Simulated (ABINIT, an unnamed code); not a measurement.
# B2O3 (Cmc2_1): G0W0 with ABINIT, start to end, part 2 of 3

Wanted: ground state, empty states, screening and self-energy for B2O3 (Cmc2_1).

ABINIT 10.8.3; LDA and many-body steps on it, plane waves. Known limits of the many-body steps: not at the basis limit; coarse k mesh.

So far. Step 2 (Ground state): The gap is indirect, with the least direct gap 0.29 eV higher.

**3. Bands along the symmetry lines**

Level of this step: DFT, LDA, plane waves, norm-conserving pseudopotentials (ABINIT).

Levels along a band path, at the cheap level, show where the edges lie and whether the meshes to come will hold them.

File run.abi:

```
acell 3*1.0 Angstrom
rprim 
  3.908652957500 -2.309224812200 0.000000000000
  3.908652957500 2.309224812200 0.000000000000
  0.000000000000 0.000000000000 4.133428500000
ntypat 2
znucl 5 8
natom 10
typat 1 1 1 1 2 2 2 2 2 2
xred 
  0.324448730000 0.005559930000 0.432205470000
  0.675551270000 0.994440070000 0.932205470000
  0.005559930000 0.324448730000 0.932205470000
  0.994440070000 0.675551270000 0.432205470000
  0.245118930000 0.754881070000 0.499814370000
  0.754881070000 0.245118930000 0.999814370000
  0.660523020000 0.921122190000 0.581586350000
  0.339476980000 0.078877810000 0.081586350000
  0.921122190000 0.660523020000 0.081586350000
  0.078877810000 0.339476980000 0.581586350000
pp_dirpath "pseudos"
pseudos "B.upf, O.upf"
ecut 36
iscf -2
irdden 1
kptopt 0
nkpt 48
kpt 
  0.00000000 0.00000000 0.00000000
  0.12500000 0.12500000 0.00000000
  0.25000000 0.25000000 0.00000000
  0.37500000 0.37500000 0.00000000
  0.50000000 0.50000000 0.00000000
  0.54068485 0.45931515 0.00000000
  0.58136970 0.41863030 0.00000000
  0.62205455 0.37794545 0.00000000
  0.66273940 0.33726060 0.00000000
  0.33726060 -0.33726060 0.00000000
  0.25294545 -0.25294545 0.00000000
  0.16863030 -0.16863030 0.00000000
  0.08431515 -0.08431515 0.00000000
  0.00000000 0.00000000 0.00000000
  0.00000000 0.00000000 -0.12500000
  0.00000000 0.00000000 -0.25000000
  0.00000000 0.00000000 -0.37500000
  0.00000000 0.00000000 -0.50000000
  0.08431515 -0.08431515 -0.50000000
  0.16863030 -0.16863030 -0.50000000
  0.25294545 -0.25294545 -0.50000000
  0.33726060 -0.33726060 -0.50000000
  0.66273940 0.33726060 -0.50000000
  0.62205455 0.37794545 -0.50000000
  0.58136970 0.41863030 -0.50000000
  0.54068485 0.45931515 -0.50000000
  0.50000000 0.50000000 -0.50000000
  0.50000000 0.50000000 -0.37500000
  0.50000000 0.50000000 -0.25000000
  0.50000000 0.50000000 -0.12500000
  0.50000000 0.50000000 0.00000000
  0.00000000 0.00000000 0.00000000
  0.12500000 0.00000000 0.00000000
  0.25000000 0.00000000 0.00000000
  0.37500000 0.00000000 0.00000000
  0.50000000 0.00000000 0.00000000
  0.50000000 0.00000000 -0.12500000
  0.50000000 0.00000000 -0.25000000
  0.50000000 0.00000000 -0.37500000
  0.50000000 0.00000000 -0.50000000
  0.37500000 0.00000000 -0.50000000
  0.25000000 0.00000000 -0.50000000
  0.12500000 0.00000000 -0.50000000
  0.00000000 0.00000000 -0.50000000
  0.12500000 0.12500000 -0.50000000
  0.25000000 0.25000000 -0.50000000
  0.37500000 0.37500000 -0.50000000
  0.50000000 0.50000000 -0.50000000
istwfk *1
nband 31
nbdbuf 2
tolwfr 1e-08
nstep 40
prtwf 0
prtvol 0
indata_prefix "in"
outdata_prefix "out"
tmpdata_prefix "tmp"
```

Run with:

```bash
$ OMP_NUM_THREADS=1 mpirun -n 4 abinit run.abi > log
```

Numbers of over 12 decimals in the logs are rounded to 6 here.

What it wrote:

```text
.Version 10.8.3 of ABINIT. v10.8.2 released Aug 2026.

 Symmetries : space group Cm c 2_1 (# 36); Bravais oC (1-face-center ortho.)
[... echo of the input left out ...]
== DATASET  1 ==================================================================
-   mpi_nproc: 4, omp_nthreads: 1 (-1 if OMP is not activated)

--- !DatasetInfo
iteration_state: {dtset: 1, }
dimensions: {natom: 10, nkpt: 48, mband: 31, nsppol: 1, nspinor: 1, nspden: 1, mpw: 5222, }
cutoff_energies: {ecut:  36.0, pawecutdg:  -1.0, }
electrons: {nelect:   4.80000000E+01, charge:   0.00000000E+00, occopt:   1.00000000E+00, tsmear:   1.00000000E-02, }

 Real(R)+Recip(G) space primitive vectors, cartesian coordinates (Bohr,Bohr^-1):
 R(1)=  7.3862836 -4.3638025  0.0000000  G(1)=  0.0676930 -0.1145790  0.0000000
 R(2)=  7.3862836  4.3638025  0.0000000  G(2)=  0.0676930  0.1145790  0.0000000
 R(3)=  0.0000000  0.0000000  7.8110478  G(3)=  0.0000000  0.0000000  0.1280238
 Unit cell volume ucvol=  5.0353580E+02 bohr^3
 Angles (23,13,12)=  9.00000000E+01  9.00000000E+01  6.11490279E+01 degrees

 getcut: wavevector=  0.0000  0.0000  0.0000  ngfft=  48  48  45
         ecut(hartree)=     36.000   => boxcut(ratio)=   2.07192

--- Pseudopotential description ------------------------------------------------
- B Generated using ONCVPSP code by D. R. Hamann
-  5.00000   3.00000  180309                  znucl, zion, pspdat
12 -1012 1 -1 1498                            pspcod,pspxc,lmax,lloc,mmax
     nproj     2     2     0
  pspatm : epsatm=    3.19369156
         --- l  ekb(1:nproj) -->
             0    8.437831    1.245441
             1   -3.670611   -0.766497
 pspatm: atomic psp has been read  and splines computed

- O Generated using ONCVPSP code by D. R. Hamann
-  8.00000   6.00000  201201                  znucl, zion, pspdat
12 -1012 2 -1 926                             pspcod,pspxc,lmax,lloc,mmax
     nproj     2     2     1
  pspatm : epsatm=    6.27558587
         --- l  ekb(1:nproj) -->
             0    6.026028    0.816167
[...]
2   -1.033686
 pspatm: atomic psp has been read  and splines computed

--------------------------------------------------------------------------------

================================================================================
 prteigrs : about to open file out_EIG
 Non-SCF case, kpt    1 (  0.00000  0.00000  0.00000), residuals and eigenvalues=
  4.49E-09  2.21E-09  2.34E-09  2.24E-09  2.47E-09  2.32E-09  7.20E-09  3.69E-09
  3.01E-09  4.55E-09  6.29E-09  6.76E-09  4.50E-09  8.52E-09  3.49E-09  4.27E-09
  4.28E-09  9.91E-09  9.55E-09  4.26E-09  4.25E-09  9.41E-09  8.42E-09  6.94E-09
  8.91E-09  9.15E-09  7.73E-09  9.23E-09  6.64E-09  6.01E-05  2.27E-04
 -6.9597E-01 -5.8491E-01 -5.8039E-01 -5.7191E-01 -5.3952E-01 -5.3546E-01
 -2.6114E-01 -2.4631E-01 -2.3927E-01 -1.8659E-01 -1.6681E-01 -1.4537E-01
[...]
iteration_state: {dtset: 1, }
comment   : Summary of ground state results
lattice_vectors:
- [  7.3862836,  -4.3638025,   0.0000000, ]
- [  7.3862836,   4.3638025,   0.0000000, ]
- [  0.0000000,   0.0000000,   7.8110478, ]
lattice_lengths: [   8.57904,    8.57904,    7.81105, ]
lattice_angles: [ 90.000,  90.000,  61.149, ] # degrees, (23, 13, 12)
lattice_volume:   5.0353580E+02
convergence: {deltae:  0.000E+00, res2:  0.000E+00, residm:  9.983E-09, diffor:  0.000E+00, }
etotal    :  -1.11314792E+02
entropy   :   0.00000000E+00
fermie    :   1.05660548E-01
cartesian_stress_tensor: null
pressure_GPa: null
xred      :
- [  3.2445E-01,   5.5599E-03,   4.3221E-01,  B]
- [  6.7555E-01,   9.9444E-01,   9.3221E-01,  B]
- [  5.5599E-03,   3.2445E-01,   9.3221E-01,  B]
- [  9.9444E-01,   6.7555E-01,   4.3221E-01,  B]
- [  2.4512E-01,   7.5488E-01,   4.9981E-01,  O]
- [  7.5488E-01,   2.4512E-01,   9.9981E-01,  O]
- [  6.6052E-01,   9.2112E-01,   5.8159E-01,  O]
- [  3.3948E-01,   7.8878E-02,   8.1586E-02,  O]
- [  9.2112E-01,   6.6052E-01,   8.1586E-02,  O]
- [  7.8878E-02,   3.3948E-01,   5.8159E-01,  O]
cartesian_forces: null
force_length_stats: {min: null, max: null, mean: null, }

 Integrated electronic density in atomic spheres:
 ------------------------------------------------
 Atom  Sphere_radius  Integrated_density
[...]
================================================================================

 ----iterations are completed or convergence reached----

 Mean square residual over all n,k,spin=   56.718E-10; max=  99.835E-10
 reduced coordinates (array xred) for   10 atoms
[...]
0.921122190000      0.660523020000      0.081586350000
       0.078877810000      0.339476980000      0.581586350000

 cartesian coordinates (angstrom) at end:
    1      1.289889    -0.736386     1.786490
    2      6.527417     0.736386     3.853205
    3      1.289889     0.736386     3.853205
[...]
9      6.182102    -0.601782     0.337231
   10      1.635204     0.601782     2.403946
 length scales=  1.889726125908  1.889726125908  1.889726125908 bohr
              =  1.000000000000  1.000000000000  1.000000000000 angstroms
 prteigrs : about to open file out_EIG
 Eigenvalues (hartree) for nkpt=  48  k points:
 kpt#   1, nband= 31, wtk=  1.00000, kpt=  0.0000  0.0000  0.0000 (reduced coord)
[...]
kpt#   2, nband= 31, wtk=  1.00000, kpt=  0.1250  0.1250  0.0000 (reduced coord)
[...]
kpt#   3, nband= 31, wtk=  1.00000, kpt=  0.2500  0.2500  0.0000 (reduced coord)
[...]
kpt#  47, nband= 31, wtk=  1.00000, kpt=  0.3750  0.3750 -0.5000 (reduced coord)
[...]
0.44085    0.44085    0.46117    0.46117    0.53076    0.53088    0.54311
 kpt#  48, nband= 31, wtk=  1.00000, kpt=  0.5000  0.5000 -0.5000 (reduced coord)
[...]
-0.16895   -0.16895   -0.11214   -0.11214   -0.10989   -0.10989   -0.08195   -0.08195
  -0.00849   -0.00849    0.04688    0.04688    0.05782    0.05782    0.08579    0.08579
   0.44511    0.44511    0.45313    0.45313    0.53898    0.53964    0.54103

== END DATASET(S) ==============================================================
================================================================================

 -outvars: echo values of variables after computation  --------
            nband          31
             nkpt          48
          spgroup          36
 [... the other variables as echoed above ...]

 Calculation completed.
```

This step gave:

```yaml
gap: 8.453 eV
k_of_the_valence_top: 0, 0, -0.375
k_of_the_conduction_bottom: 0, 0, 0
least_direct_gap: 8.726 eV
```

The gap is 8.453 eV, +0.019 eV from the run before at this level.

The electronic bands at the labelled points (eV, zero at the top of the highest filled band):

```csv
point,band 21,band 22,band 23,band 24,band 25,band 26,band 27,band 28
Γ,-1.43,-0.64,-0.30,-0.27,8.45,8.98,9.51,10.34
Y,-0.89,-0.79,-0.77,-0.43,9.03,9.40,9.56,10.12
F0,-1.15,-0.84,-0.80,-0.39,8.68,9.42,10.20,11.11
jump to Δ0,-1.15,-0.84,-0.80,-0.39,8.68,9.42,10.20,11.11
Γ,-1.43,-0.64,-0.30,-0.27,8.45,8.98,9.51,10.34
Z,-0.82,-0.82,-0.03,-0.03,8.88,8.88,10.50,10.50
B0,-1.13,-1.13,-0.41,-0.41,9.26,9.26,9.85,9.85
jump to G0,-1.13,-1.13,-0.41,-0.41,9.26,9.26,9.85,9.85
T,-1.28,-1.28,-0.52,-0.52,9.26,9.26,9.47,9.47
Y,-0.89,-0.79,-0.77,-0.43,9.03,9.40,9.56,10.12
jump to Γ,-1.43,-0.64,-0.30,-0.27,8.45,8.98,9.51,10.34
S,-1.41,-0.79,-0.45,-0.22,9.47,9.57,9.62,10.36
R,-0.55,-0.55,-0.34,-0.34,9.36,9.36,10.20,10.20
Z,-0.82,-0.82,-0.03,-0.03,8.88,8.88,10.50,10.50
T,-1.28,-1.28,-0.52,-0.52,9.26,9.26,9.47,9.47
```

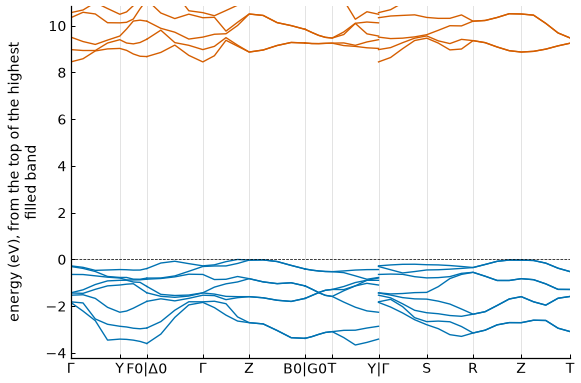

Electronic bands along the path; lines of filled and empty bands in two colours.

**4. Empty states on the mesh, 3×3×2 mesh, 159 bands**

The sums over transitions need many empty states on a uniform mesh; this step solves for them.

File run.abi:

```
acell 3*1.0 Angstrom
rprim 
  3.908652957500 -2.309224812200 0.000000000000
  3.908652957500 2.309224812200 0.000000000000
  0.000000000000 0.000000000000 4.133428500000
ntypat 2
znucl 5 8
natom 10
typat 1 1 1 1 2 2 2 2 2 2
xred 
  0.324448730000 0.005559930000 0.432205470000
  0.675551270000 0.994440070000 0.932205470000
  0.005559930000 0.324448730000 0.932205470000
  0.994440070000 0.675551270000 0.432205470000
  0.245118930000 0.754881070000 0.499814370000
  0.754881070000 0.245118930000 0.999814370000
  0.660523020000 0.921122190000 0.581586350000
  0.339476980000 0.078877810000 0.081586350000
  0.921122190000 0.660523020000 0.081586350000
  0.078877810000 0.339476980000 0.581586350000
pp_dirpath "pseudos"
pseudos "B.upf, O.upf"
ecut 36
ngkpt 3 3 2
nshiftk 1
shiftk 0 0 0
kptopt 1
chksymbreak 0
iscf -2
irdden 1
istwfk *1
nband 159
nbdbuf 14
tolwfr 1e-09
nstep 60
prtvol 0
indata_prefix "in"
outdata_prefix "out"
tmpdata_prefix "tmp"
```

What it wrote:

```text
.Version 10.8.3 of ABINIT. v10.8.2 released Aug 2026.

 Symmetries : space group Cm c 2_1 (# 36); Bravais oC (1-face-center ortho.)
[... echo of the input left out ...]
== DATASET  1 ==================================================================
-   mpi_nproc: 4, omp_nthreads: 1 (-1 if OMP is not activated)

--- !DatasetInfo
iteration_state: {dtset: 1, }
dimensions: {natom: 10, nkpt: 8, mband: 159, nsppol: 1, nspinor: 1, nspden: 1, mpw: 5220, }
cutoff_energies: {ecut:  36.0, pawecutdg:  -1.0, }
electrons: {nelect:   4.80000000E+01, charge:   0.00000000E+00, occopt:   1.00000000E+00, tsmear:   1.00000000E-02, }

 Real(R)+Recip(G) space primitive vectors, cartesian coordinates (Bohr,Bohr^-1):
 R(1)=  7.3862836 -4.3638025  0.0000000  G(1)=  0.0676930 -0.1145790  0.0000000
 R(2)=  7.3862836  4.3638025  0.0000000  G(2)=  0.0676930  0.1145790  0.0000000
 R(3)=  0.0000000  0.0000000  7.8110478  G(3)=  0.0000000  0.0000000  0.1280238
 Unit cell volume ucvol=  5.0353580E+02 bohr^3
 Angles (23,13,12)=  9.00000000E+01  9.00000000E+01  6.11490279E+01 degrees

 getcut: wavevector=  0.0000  0.0000  0.0000  ngfft=  48  48  45
         ecut(hartree)=     36.000   => boxcut(ratio)=   2.07192

--- Pseudopotential description ------------------------------------------------
- B Generated using ONCVPSP code by D. R. Hamann
-  5.00000   3.00000  180309                  znucl, zion, pspdat
12 -1012 1 -1 1498                            pspcod,pspxc,lmax,lloc,mmax
     nproj     2     2     0
  pspatm : epsatm=    3.19369156
         --- l  ekb(1:nproj) -->
             0    8.437831    1.245441
             1   -3.670611   -0.766497
 pspatm: atomic psp has been read  and splines computed

- O Generated using ONCVPSP code by D. R. Hamann
-  8.00000   6.00000  201201                  znucl, zion, pspdat
12 -1012 2 -1 926                             pspcod,pspxc,lmax,lloc,mmax
     nproj     2     2     1
  pspatm : epsatm=    6.27558587
         --- l  ekb(1:nproj) -->
             0    6.026028    0.816167
[...]
2   -1.033686
 pspatm: atomic psp has been read  and splines computed

--------------------------------------------------------------------------------

================================================================================
 prteigrs : about to open file out_EIG
 Non-SCF case, kpt    1 (  0.00000  0.00000  0.00000), residuals and eigenvalues=
  6.17E-10  3.48E-11  9.76E-10  3.78E-11  3.62E-11  5.06E-11  5.85E-11  9.80E-11
  1.18E-10  8.38E-11  6.92E-11  6.41E-10  1.28E-10  1.46E-10  6.61E-11  9.82E-11
  9.91E-11  1.25E-10  1.41E-10  1.21E-10  1.56E-10  1.21E-10  1.25E-10  9.29E-11
[...]
5.36E-07  7.19E-06  4.60E-05  1.65E-04  7.23E-04  5.29E-04  2.01E-03
 -6.9597E-01 -5.8491E-01 -5.8039E-01 -5.7191E-01 -5.3952E-01 -5.3546E-01
 -2.6114E-01 -2.4631E-01 -2.3927E-01 -1.8659E-01 -1.6681E-01 -1.4537E-01
 -1.0812E-01 -1.0397E-01 -7.2910E-02 -4.5462E-02  3.7499E-02  3.8366E-02
[...]
2.7308E+00  2.7327E+00  2.7572E+00  2.8051E+00  2.8361E+00  2.8380E+00
  2.8395E+00  2.8462E+00  2.8564E+00  2.8789E+00  2.9311E+00  2.9314E+00
[...]
prteigrs : prtvol=0 or 1, do not print more k-points.

--- !ResultsGS
iteration_state: {dtset: 1, }
comment   : Summary of ground state results
lattice_vectors:
- [  7.3862836,  -4.3638025,   0.0000000, ]
- [  7.3862836,   4.3638025,   0.0000000, ]
- [  0.0000000,   0.0000000,   7.8110478, ]
lattice_lengths: [   8.57904,    8.57904,    7.81105, ]
lattice_angles: [ 90.000,  90.000,  61.149, ] # degrees, (23, 13, 12)
lattice_volume:   5.0353580E+02
convergence: {deltae:  0.000E+00, res2:  0.000E+00, residm:  9.947E-10, diffor:  0.000E+00, }
etotal    :  -1.11314792E+02
entropy   :   0.00000000E+00
fermie    :   1.05660548E-01
cartesian_stress_tensor: null
pressure_GPa: null
xred      :
- [  3.2445E-01,   5.5599E-03,   4.3221E-01,  B]
- [  6.7555E-01,   9.9444E-01,   9.3221E-01,  B]
- [  5.5599E-03,   3.2445E-01,   9.3221E-01,  B]
- [  9.9444E-01,   6.7555E-01,   4.3221E-01,  B]
- [  2.4512E-01,   7.5488E-01,   4.9981E-01,  O]
- [  7.5488E-01,   2.4512E-01,   9.9981E-01,  O]
- [  6.6052E-01,   9.2112E-01,   5.8159E-01,  O]
- [  3.3948E-01,   7.8878E-02,   8.1586E-02,  O]
- [  9.2112E-01,   6.6052E-01,   8.1586E-02,  O]
- [  7.8878E-02,   3.3948E-01,   5.8159E-01,  O]
cartesian_forces: null
force_length_stats: {min: null, max: null, mean: null, }

 Integrated electronic density in atomic spheres:
 ------------------------------------------------
 Atom  Sphere_radius  Integrated_density
[...]
================================================================================

 ----iterations are completed or convergence reached----

 Mean square residual over all n,k,spin=   34.690E-11; max=  99.472E-11
 reduced coordinates (array xred) for   10 atoms
[...]
0.921122190000      0.660523020000      0.081586350000
       0.078877810000      0.339476980000      0.581586350000

 cartesian coordinates (angstrom) at end:
    1      1.289889    -0.736386     1.786490
    2      6.527417     0.736386     3.853205
    3      1.289889     0.736386     3.853205
[...]
9      6.182102    -0.601782     0.337231
   10      1.635204     0.601782     2.403946
 length scales=  1.889726125908  1.889726125908  1.889726125908 bohr
              =  1.000000000000  1.000000000000  1.000000000000 angstroms
 prteigrs : about to open file out_EIG
 Eigenvalues (hartree) for nkpt=   8  k points:
 kpt#   1, nband=159, wtk=  0.05556, kpt=  0.0000  0.0000  0.0000 (reduced coord)
[...]
2.59338    2.59877    2.61276    2.64114    2.66971    2.68570    2.70913    2.71653
   2.73080    2.73265    2.75720    2.80515    2.83609    2.83799    2.83945    2.84624
   2.85639    2.87891    2.93108    2.93142    2.93397    2.94092    2.96801
 prteigrs : prtvol=0 or 1, do not print more k-points.

== END DATASET(S) ==============================================================
================================================================================

 -outvars: echo values of variables after computation  --------
            nband         159
             nkpt           8
          spgroup          36
 [... the other variables as echoed above ...]

 Calculation completed.
```

This step gave:

```yaml
gap: 8.480 eV
k_of_the_valence_top: 0, 0, 0.5
k_of_the_conduction_bottom: 0, 0, 0
least_direct_gap: 8.726 eV
k_points_computed: 8
lowest_point_of_the_top_converged_band_above_the_valence_top: 71.4797 eV
```

On this mesh the gap is 8.480 eV. The earlier step found 8.434 eV, so this mesh misses an edge.

(Continued in part 3 of 3.)

[Paths, hosts, dates, memory and timing lines, banners, echoed tables and standing remarks are left out of the program output.]

[Logs are printed without paths, hosts, clocks, repeated set-up lines and the standing remarks that a program may print on its own settings, such as how far it seeks lower states.]

[Runs of the session that timed out or met a known fault of the program may be left out.]

[Hosts, paths, dates, database ids (printed as entryN), source tags and the programs' standing remarks are cut or masked in the printed files.]

[G0W0 gaps are taken among the corrected bands and points alone; a level outside them can change the order at an edge.]

[Where the unnamed code stands beside ABINIT at settings called matched, ABINIT's density can come from a denser mesh and the files from another edition; pairs whose starting gaps differed by over 0.03 eV were left out, so agreement reads better than it is.]
